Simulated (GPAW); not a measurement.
# KCrF3 (P4/mmm): the F K absorption edge

Wanted: the F K-edge spectrum of KCrF3 (P4/mmm), site by site, with its photon-energy scale.

Program: GPAW 26.7.0. Level of theory: X-ray absorption from dipole matrix elements to empty bands, plane-wave PAW LDA. Results are calculated unless marked as measured.

### 1. Starting point

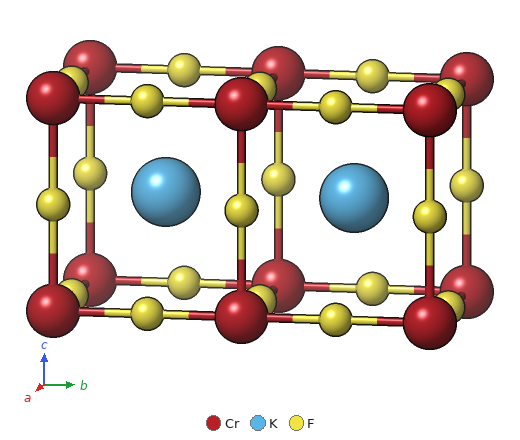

The cell as given, slightly off an axis (chromium red, potassium blue, fluorine yellow). 1×2×1 cells are drawn. Some periodic images of atoms are drawn too.

Coordinates:

```xyz
5
Lattice="4.0936 0.0000 0.0000 0.0000 4.0936 0.0000 0.0000 0.0000 4.6006" Properties=species:S:1:pos:R:3 pbc="T T T"
Cr    0.0000    0.0000    0.0000
K     2.0468    2.0468    2.3003
F     2.0468    0.0000    0.0000
F     0.0000    2.0468    0.0000
F     0.0000    0.0000    2.3003
```

### 2. Ground state of the crystal

A plain self-consistent run shows whether there is a gap and which moments survive; both decide the set-up of the core-hole run.

Input file scf.py:

```python
import numpy as np
from ase import Atoms
from ase.parallel import parprint, paropen
from gpaw import GPAW, PW, FermiDirac, Mixer, MixerDif, setup_paths
from gpaw.test import gen
setup_paths.insert(0, '.')
gen('F', name='nch1s', xcname='LDA', corehole=(1, 0, 0), write_xml=True)
from gpaw.mpi import world
world.barrier()

atoms = Atoms('CrKF3',
    cell=[[4.09361, 0, 0],
     [0, 4.09361, 0],
     [0, 0, 4.600637]],
    scaled_positions=[[0, 0, 0],
     [0.5, 0.5, 0.5],
     [0.5, 0, 0],
     [0, 0.5, 0],
     [0, 0, 0.5]],
    magmoms=[3.0, 0.0, 0.0, 0.0, 0.0],
    pbc=True)
atoms.calc = calc = GPAW(legacy_gpaw=True, mode=PW(500, force_complex_dtype=True), xc='LDA', setups={2: 'nch1s'},
    kpts={'size': (5, 5, 5), 'gamma': True}, occupations=FermiDirac(0.05),
    charge=0, mixer=MixerDif(0.05, 8, 50), maxiter=150,
    convergence={'density': 0.0001, 'eigenstates': 1e-6}, txt='scf.txt')
energy = atoms.get_potential_energy() + calc.get_reference_energy()
ef = calc.get_fermi_level()
out = dict(energy=energy, fermi=ef, forces=atoms.get_forces().tolist(), magmoms=atoms.get_magnetic_moments().tolist())
parprint(f'all-electron energy {energy:.4f} eV, Fermi level {ef:.4f} eV')
ev = np.array([[calc.get_eigenvalues(k, s) for k in range(len(calc.get_ibz_k_points()))] for s in range(calc.get_number_of_spins())])
out['homo'], out['lumo'], out['counts'] = ev[ev < ef].max(), ev[ev > ef].min(), sorted(set((ev < ef).sum((0, 2)).tolist()))
out['filled'] = (ev[:, 0] < ef).sum(1).tolist()
import json
with paropen('out.json', 'w') as f:
    json.dump(out, f)
```

Run with:

```console
$ OMP_NUM_THREADS=1 mpirun -n 4 gpaw python scf.py
```

Numbers of over 12 decimals in the logs are rounded to 6 here.

Log:

```text
Input parameters:
  convergence: {density: 0.0001,
                eigenstates: 1e-06}
  kpts: {gamma: True,
         size: (5, 5, 5)}
  maxiter: 150
  mixer: {backend: pulay,
          beta: 0.05,
          method: difference,
          nmaxold: 8,
          weight: 50}
  mode: {ecut: 500.0,
         force_complex_dtype: True,
         name: pw}
  occupations: {fixmagmom: False,
                name: fermi-dirac,
                width: 0.05}
  setups: {2: nch1s}

Initialize ...

[... PAW data sets ...]

Reference energy: -52964.229720  # eV

Spin-polarized calculation.
Initial magnetic moment: 3.000000

[... convergence settings ...]
Symmetries present (total): 8
  [... symmetry matrices ...]

125 k-points: 5 x 5 x 5 Monkhorst-Pack grid
27 k-points in the irreducible part of the Brillouin zone
       k-points in crystal coordinates                weights
   0:     0.00000000    0.00000000    0.00000000          1/125
   1:     0.00000000    0.00000000    0.20000000          2/125
   2:     0.00000000    0.00000000    0.40000000          2/125
   3:     0.00000000    0.20000000    0.00000000          2/125
   4:     0.00000000    0.20000000    0.20000000          4/125
   5:     0.00000000    0.20000000    0.40000000          4/125
   6:     0.00000000    0.40000000    0.00000000          2/125
   7:     0.00000000    0.40000000    0.20000000          4/125
   8:     0.00000000    0.40000000    0.40000000          4/125
   9:     0.20000000    0.00000000    0.00000000          2/125
          ...
  26:     0.40000000    0.40000000    0.40000000          8/125

Wave functions: Plane wave expansion
  Cutoff energy: 500.000 eV
  Number of coefficients (min, max): 1942, 1981
  Pulay-stress correction: 0.000000 eV/Ang^3 (de/decut=0.000000)
  Using FFTW library
  Wavefunction extrapolation:
    Improved wavefunction reuse through dual PAW basis

Occupation numbers: Fermi-Dirac:
  width: 0.0500  # eV

Eigensolver
   Davidson(niter=2)

Densities:
  Coarse grid: 24*24*24 grid
  Fine grid: 48*48*48 grid
  Total Charge: 0.000000

Density mixing:
  Method: difference
  Backend: pulay
  Linear mixing parameter: 0.05
  old densities: 8
  Width of damping distribution: 1.1
  Damping of long wavelength oscillations: 50

[... Hamiltonian set-up ...]
Number of atoms: 5
Number of atomic orbitals: 26
Number of bands in calculation: 26
Number of valence electrons: 36
Bands to converge: occupied

... initialized

Initializing position-dependent things.

Density initialized from atomic densities
Creating initial wave functions:
  26 bands from LCAO basis set

Positions:
   0 Cr     0.000000    0.000000    0.000000    ( 0.0000,  0.0000,  3.0000)
   1 K      2.046805    2.046805    2.300318    ( 0.0000,  0.0000,  0.0000)
   2 F      2.046805    0.000000    0.000000    ( 0.0000,  0.0000,  0.0000)
   3 F      0.000000    2.046805    0.000000    ( 0.0000,  0.0000,  0.0000)
   4 F      0.000000    0.000000    2.300318    ( 0.0000,  0.0000,  0.0000)

Unit cell:
           periodic     x           y           z      points  spacing
  1. axis:    yes    4.093610    0.000000    0.000000    24     0.1706
  2. axis:    yes    0.000000    4.093610    0.000000    24     0.1706
  3. axis:    yes    0.000000    0.000000    4.600637    24     0.1917

  Lengths:   4.093610   4.093610   4.600637
  Angles:   90.000000  90.000000  90.000000

Effective grid spacing dv^(1/3) = 0.1773

iter:   1   -30.844476                   +2.9941
iter:   2   -31.265158   -1.17  -1.26    +3.6982
iter:   3   -30.420422   -1.09  -1.28    +4.0021
iter:   4   -30.313245   -1.73  -1.46    +3.9986
iter:   5   -30.345036   -1.45  -1.54    +4.0012
iter:   6   -30.378591   -1.26  -1.88    +3.9993
iter:   7   -30.237792   -1.91  -1.91    +4.0072
iter:   8   -30.238373   -1.93  -2.04    +3.9973
iter:   9   -30.238037c  -3.53  -2.68    +3.9997
iter:  10   -30.238511c  -3.68  -2.78    +3.9999
iter:  11   -30.238252c  -3.29  -2.81    +4.0000
iter:  12   -30.236693c  -4.15  -2.93    +4.0000
iter:  13   -30.236547c  -4.31  -3.24    +4.0000
iter:  14   -30.236530c  -4.98  -3.45    +4.0000
iter:  15   -30.236481c  -4.75  -3.68    +4.0000
iter:  16   -30.236479c  -5.61  -3.86    +4.0000
iter:  17   -30.236476c  -5.82  -3.90    +4.0000
iter:  18   -30.236488c  -5.89  -4.03c   +4.0000
iter:  19   -30.236484c  -6.08c -4.22c   +4.0000

Converged after 19 iterations.

Dipole moment: (0.000000, 0.000000, 0.000000) |e|*Ang

Total magnetic moment: (0.000000, 0.000000, 4.000000)
Local magnetic moments:
   0 Cr ( 0.000000,  0.000000,  3.487883)
   1 K  ( 0.000000,  0.000000,  0.000853)
   2 F  ( 0.000000,  0.000000,  0.020440)
   3 F  ( 0.000000,  0.000000,  0.020440)
   4 F  ( 0.000000,  0.000000,  0.015814)

Energy contributions relative to reference atoms: (reference = -52964.229720)

Kinetic:        +10.073942
Potential:      -14.009353
External:        +0.000000
XC:             -26.377661
Entropy (-ST):   -0.012837
Local:           +0.083007
SIC:             +0.000000
--------------------------
Free energy:    -30.242903
Extrapolated:   -30.236484

Spin contamination: 0.026515 electrons
Showing only first 2 kpts
                      Up                     Down
 Kpt  Band  Eigenvalues  Occupancy  Eigenvalues  Occupancy
  0    16      2.66443    1.00000      5.36626    0.00000
  0    17      2.77712    1.00000      5.81556    0.00000
  0    18      2.77712    1.00000      5.88848    0.00000
  0    19      3.40778    1.00000      5.88848    0.00000

  1    16      2.66905    1.00000      5.82943    0.00000
  1    17      2.89224    1.00000      5.95813    0.00000
  1    18      2.89224    1.00000      6.01153    0.00000
  1    19      3.74169    1.00000      6.01153    0.00000

Fermi level: 4.47742

No gap
No difference between direct/indirect transitions

Forces in eV/Ang:
  0 Cr    0.00000    0.00000    0.00000
  1 K     0.00000    0.00000    0.00000
  2 F    -0.00000    0.00000    0.00000
  3 F     0.00000    0.00000    0.00000
  4 F    -0.00000    0.00000    0.00000
Scalar-relativistic atomic LDA calculation for F (Fluorine, Z=9)
Core hole in 1s state (1s occupation: 2.0)
300 radial gridpoints.
|------------------------------------------------|
|------------------------------------------------|
[... the atom generator's iteration count ...]

Energy contributions:
-------------------------
Kinetic:      +98.924702
XC:            -9.628727
Potential:   -188.480882
-------------------------
Total:        -99.184907

state      eigenvalue         ekin         rmax
-----------------------------------------------
1s^2.0 :   -24.213779    36.855229        0.115
2s^2.0 :    -1.089490     4.159703        0.767
2p^5.0 :    -0.415007     3.378968        0.703
-----------------------------------------------
(units: Bohr and Hartree)

Generating PAW setup
Kinetic energy of the core from tauc = 73.784289
Cutoffs:
rc(s)=1.200
rc(p)=1.200
rc(d)=1.200
rc(vbar)=1.080
rc(comp)=1.200
rc(nct)=1.200

Kinetic energy of the core states: 73.710458
Charge: 0.0
Core electrons: 2.0
Valence electrons: 7.0
Pseudo-core charge: 0.000387
Shape function alpha=6.944
Pseudo-electron charge 6.013308
state    eigenvalue         norm
--------------------------------
2s(2) :    -1.089490     1.062936
*s    :    -0.089490
2p(5) :    -0.415007     0.777410
*p    :     0.584993
*d    :     0.000000
--------------------------------

Diagonalizing with gridspacing h=0.050

state   all-electron     PAW
-------------------------------
2s:      -1.089490    -1.091166
2p:      -0.415007    -0.417133
*d:                    0.051257
*f:                    0.077758
-------------------------------
all-electron energy -52994.4662 eV, Fermi level 4.4774 eV
```

Wall time 18 s (4 MPI ranks of Intel Xeon Platinum 8488C (Sapphire Rapids), shared host); peak memory 0.23 GiB.

The mesh shows no gap, so the system is treated as a metal and the core electron is put at the Fermi level (neutral cell).

Site moments (μB): 3.49, 0.00, 0.02, 0.02, 0.02.

### 3. Spectrum without a core hole, F atom 5

This cheap baseline ignores the attraction of the hole: it shows the absorber's empty states as they are in the ground state. The data set with a hole of occupation 0 only carries the core orbital.

The absorber has 2 Cr at 2.30 Å and 4 K at 2.89 Å (distorted octahedral, site symmetry 4/mmm).

Input file xas.py:

```python
import numpy as np
from ase import Atoms
from ase.parallel import parprint, paropen
from gpaw import GPAW, PW, FermiDirac, Mixer, MixerDif, setup_paths
from gpaw.test import gen
setup_paths.insert(0, '.')
gen('F', name='nch1s', xcname='LDA', corehole=(1, 0, 0), write_xml=True)
from gpaw.mpi import world
world.barrier()

atoms = Atoms('CrKF3',
    cell=[[4.09361, 0, 0],
     [0, 4.09361, 0],
     [0, 0, 4.600637]],
    scaled_positions=[[0, 0, 0],
     [0.5, 0.5, 0.5],
     [0.5, 0, 0],
     [0, 0.5, 0],
     [0, 0, 0.5]],
    magmoms=[3.0, 0.0, 0.0, 0.0, 0.0],
    pbc=True)
atoms.calc = calc = GPAW(legacy_gpaw=True, mode=PW(500, force_complex_dtype=True), xc='LDA', setups={4: 'nch1s'},
    kpts={'size': (7, 7, 6), 'gamma': True}, occupations=FermiDirac(0.1),
    charge=0, mixer=MixerDif(0.05, 8, 50), maxiter=150,
    convergence={'density': 0.0001, 'eigenstates': 1e-6}, txt='scf.txt')
energy = atoms.get_potential_energy() + calc.get_reference_energy()
ef = calc.get_fermi_level()
out = dict(energy=energy, fermi=ef, forces=atoms.get_forces().tolist(), magmoms=atoms.get_magnetic_moments().tolist())
parprint(f'all-electron energy {energy:.4f} eV, Fermi level {ef:.4f} eV')
ev = np.array([[calc.get_eigenvalues(k, s) for k in range(len(calc.get_ibz_k_points()))] for s in range(calc.get_number_of_spins())])
out['homo'], out['lumo'], out['counts'] = ev[ev < ef].max(), ev[ev > ef].min(), sorted(set((ev < ef).sum((0, 2)).tolist()))
out['filled'] = (ev[:, 0] < ef).sum(1).tolist()

from ase.units import Ha
from gpaw.xas import dipole_matrix_elements
nb = int(calc.get_number_of_electrons() / 2) + 54
top, nb = nb, nb + 8 + nb // 12
nscf = calc.fixed_density(kpts={'size': (5, 5, 5), 'gamma': True}, nbands=nb,
    convergence={'bands': top, 'eigenstates': 5e-3}, maxiter=60, txt='nscf.txt')
cell = atoms.cell.array
ops = [cell.T @ U.T @ np.linalg.inv(cell.T) for U in nscf.wfs.kd.symmetry.op_scc]
E = np.arange(-25, 34, 0.1)
fwhm = np.interp(E, [4, 25], [0.9, 3.5])
Y, X, zero, highest = 0, 0, 1e9, 1e9
for spin in range(nscf.get_number_of_spins()):
    wfs = nscf.wfs
    mine = wfs.bd.get_slice()  # this rank's bands
    A = dipole_matrix_elements(wfs.setups[4])
    eps = np.zeros((wfs.kd.nibzkpts, nb))
    d = np.zeros((3, A.shape[1], wfs.kd.nibzkpts, nb), complex)
    for kpt in wfs.kpt_u:
        if kpt.s == spin and 4 in kpt.P_ani:
            eps[kpt.k, mine] = kpt.eps_n * Ha
            d[:, :, kpt.k, mine] = (kpt.weight * wfs.nspins / 2) ** 0.5 * np.inner(A, kpt.P_ani[4])
    world.sum(eps)
    world.sum(d)
    T = np.einsum('amkn,bmkn->abkn', d, d.conj()).real
    T = sum(np.einsum('ai,ijkn,bj->abkn', R, T, R) for R in ops) / len(ops)
    empty = eps > ef
    zero, highest = min(zero, eps[empty].min()), min(highest, eps[:, top - 1].min())
    lines = [(eps, T, empty)] if spin == 0 else lines + [(eps, T, empty)]
for eps, T, empty in lines:
    f = np.einsum('aakn->akn', T).reshape(3, -1)
    x = eps.ravel() - zero
    w = np.interp(x, E, fwhm) / 2.35482
    g = np.exp(-0.5 * ((E[:, None] - x) / w) ** 2) / (w * (2 * np.pi) ** 0.5)
    Y = Y + (f * empty.ravel()) @ g.T
    X = X + (f * ~empty.ravel()) @ g.T
out.update(E=E.round(2).tolist(), xas=Y.tolist(), xes=X.tolist(), zero=zero, valid=highest - zero, nk=len(eps), nb=nb)
for i in range(0, len(E), 10):
    parprint(f'{E[i]:7.2f}', *(f'{v:10.3e}' for v in Y[:, i]))
import json
with paropen('out.json', 'w') as f:
    json.dump(out, f)
```

Run with:

```console
$ OMP_NUM_THREADS=1 mpirun -n 4 gpaw python xas.py
```

Log:

```text
Input parameters:
  convergence: {density: 0.0001,
                eigenstates: 1e-06}
  kpts: {gamma: True,
         size: (7, 7, 6)}
  maxiter: 150
  mixer: {backend: pulay,
          beta: 0.05,
          method: difference,
          nmaxold: 8,
          weight: 50}
  mode: {ecut: 500.0,
         force_complex_dtype: True,
         name: pw}
  occupations: {fixmagmom: False,
                name: fermi-dirac,
[...]
2s:      -1.089490    -1.091166
2p:      -0.415007    -0.417133
*d:                    0.051257
*f:                    0.077758
-------------------------------
all-electron energy -52994.4731 eV, Fermi level 4.4177 eV
 -25.00 3.159e-252 3.159e-252 2.954e-252
 -24.00 1.806e-242 1.806e-242 1.644e-242
 -23.00 6.577e-233 6.577e-233 5.831e-233
 -22.00 1.526e-223 1.526e-223 1.318e-223
[...]
32.00  7.774e-05  7.774e-05  1.318e-04
  33.00  6.313e-05  6.313e-05  9.601e-05
[key lines of the parts left out:]
Converged after 21 iterations.
Dipole moment: (0.000000, 0.000000, 0.000000) |e|*Ang
Free energy:    -30.260162
Fermi level: 4.41770
```

Wall time 36 s (4 MPI ranks); peak memory 0.31 GiB; 2.4 min of CPU time.

The F K spectrum, F atom 5, no core hole (energy from the lowest empty level; intensity scaled to a mean of 1 over the first 20 eV; polarised curves are means over the symmetry-equivalent atoms):

```csv
E (eV),isotropic,ε ⊥ c,ε ∥ c
-2.0,0.00,0.00,0.00
-0.5,0.15,0.00,0.43
1.0,0.31,0.10,0.73
2.5,0.83,0.49,1.52
4.0,0.86,0.74,1.11
5.5,1.55,1.57,1.51
7.0,2.30,2.90,1.11
8.5,1.24,0.84,2.04
10.0,1.36,0.97,2.16
11.5,0.92,0.71,1.36
13.0,0.39,0.22,0.72
14.5,0.30,0.34,0.22
16.0,0.74,0.95,0.31
17.5,1.12,1.50,0.36
19.0,0.91,1.21,0.31
20.5,0.69,0.80,0.46
22.0,0.71,0.72,0.69
23.5,0.80,0.78,0.82
25.0,0.87,0.86,0.90
26.5,1.03,0.96,1.18
28.0,1.23,1.07,1.56
29.5,1.34,1.11,1.78
31.0,1.26,1.01,1.75
```

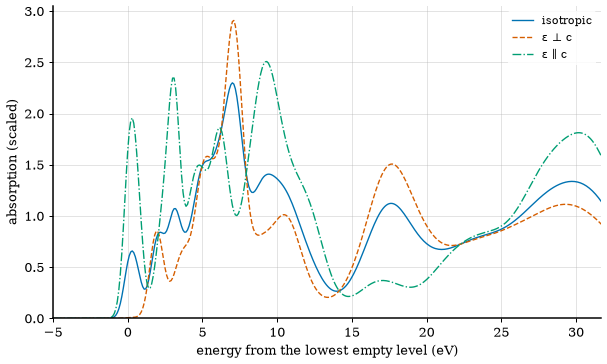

The F K edge, F atom 5, no core hole: main maxima at 7.0, 9.4 and 17.6 eV.

Main maxima below 24 eV (height): 0.3 eV (0.66), 3.2 eV (1.07), 7.0 eV (2.30), 9.4 eV (1.41) and 17.6 eV (1.12). A K edge sees empty p states; the first features are F p mixed into the empty d states of the Cr neighbours, and the broad ones above probably into the cations' higher empty bands.

The same matrix elements for filled bands give the F K emission of F atom 5 (ground-state approximation; energy from the lowest empty level, largest value 1):

```csv
E (eV),emission
-24.0,0.00
-22.5,0.00
-21.0,0.00
-19.5,0.00
-18.0,0.00
-16.5,0.00
-15.0,0.00
-13.5,0.00
-12.0,0.00
-10.5,0.00
-9.0,0.00
-7.5,0.07
-6.0,0.60
-4.5,0.07
-3.0,0.00
-1.5,0.01
0.0,0.00
1.5,0.00
3.0,0.00
```

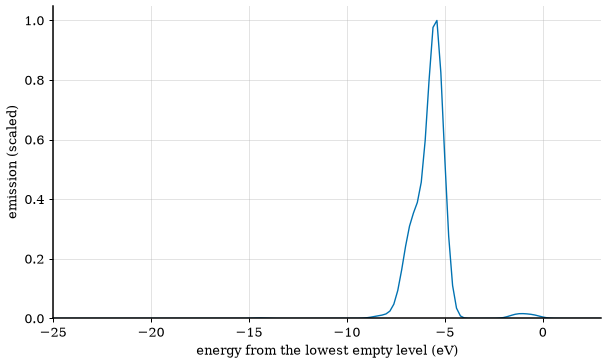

X-ray emission from the filled bands.

Emission maxima: -5.4 eV (1.00).

### 4. Reference energy of the supercell

The photon energy needs a difference of total energies, so the cell and mesh of the coming hole run are first run without a hole.

scf.py, as its differences from that of step 2:

```diff
@@ -10,15 +10,20 @@
 
-atoms = Atoms('CrKF3',
-    cell=[[4.09361, 0, 0],
-     [0, 4.09361, 0],
-     [0, 0, 4.600637]],
+atoms = Atoms('Cr2K2F6',
+    cell=[[-4.09361, 4.09361, 0],
+     [-4.09361, -4.09361, 0],
+     [4.09361, 0, 4.600637]],
     scaled_positions=[[0, 0, 0],
-     [0.5, 0.5, 0.5],
-     [0.5, 0, 0],
-     [0, 0.5, 0],
-     [0, 0, 0.5]],
-    magmoms=[3.0, 0.0, 0.0, 0.0, 0.0],
+     [0.5, 0.5, 0],
+     [0.25, 0.75, 0.5],
+     [0.75, 0.25, 0.5],
+     [0.75, 0.75, 0],
+     [0.25, 0.25, 0],
+     [0.25, 0.75, 0],
+     [0.75, 0.25, 0],
+     [0.25, 0.25, 0.5],
+     [0.75, 0.75, 0.5]],
+    magmoms=[3.0, 3.0, 0.0, 0.0, 0.0, 0.0, 0.0, 0.0, 0.0, 0.0],
     pbc=True)
-atoms.calc = calc = GPAW(legacy_gpaw=True, mode=PW(500, force_complex_dtype=True), xc='LDA', setups={2: 'nch1s'},
-    kpts={'size': (5, 5, 5), 'gamma': True}, occupations=FermiDirac(0.05),
+atoms.calc = calc = GPAW(legacy_gpaw=True, mode=PW(500, force_complex_dtype=True), xc='LDA', setups={4: 'nch1s'},
+    kpts={'size': (4, 4, 4), 'gamma': True}, occupations=FermiDirac(0.1),
     charge=0, mixer=MixerDif(0.05, 8, 50), maxiter=150,
```

Run with:

```console
$ OMP_NUM_THREADS=1 mpirun -n 4 gpaw python scf.py
```

Log:

```text
Input parameters:
  convergence: {density: 0.0001,
                eigenstates: 1e-06}
  kpts: {gamma: True,
         size: (4, 4, 4)}
  maxiter: 150
  mixer: {backend: pulay,
          beta: 0.05,
          method: difference,
          nmaxold: 8,
          weight: 50}
  mode: {ecut: 500.0,
         force_complex_dtype: True,
         name: pw}
  occupations: {fixmagmom: False,
                name: fermi-dirac,
[...]
<dir> UserWarning: Initial realspace grid (30,30,32) inconsistent with symmetries.
  warnings.warn(
<dir> UserWarning: Using symmetrized grid: (32,32,32).

  warnings.warn('Using symmetrized grid: ({},{},{}).\n'.format(*N_c))
<dir> UserWarning: Initial realspace grid (30,30,32) inconsistent with symmetries.
  warnings.warn(
<dir> UserWarning: Using symmetrized grid: (32,32,32).

  warnings.warn('Using symmetrized grid: ({},{},{}).\n'.format(*N_c))
all-electron energy -105988.9481 eV, Fermi level 4.4017 eV
[key lines of the parts left out:]
Converged after 21 iterations.
Dipole moment: (0.000002, -0.000000, 0.000000) |e|*Ang
Free energy:    -60.521841
Fermi level: 4.40171
```

Elapsed: 49 s, on 4 MPI ranks; peak memory 0.35 GiB; 3.2 min of CPU time.

Reference energy: -105988.948 eV with the cores included.

(Part 1 of 3 ends here.)

[Banner, clock and machine lines of the logs are left out without a mark of their own.]

[Logs are printed without paths, hosts, clocks, repeated set-up lines and the standing remarks that a program may print on its own settings, such as how far it seeks lower states.]

[Hosts, paths, dates, database ids (printed as entryN), source tags and the programs' standing remarks are cut or masked in the printed files.]

[Lists of maxima count a maximum above −3 eV only where it reaches 4 % of the highest in the window and stands out from its surroundings by 2 % of it (1.5 % where it reaches 55 %); shoulders and weaker maxima are passed over, and of the rest the first, up to two pre-edge ones and the few strongest are named.]
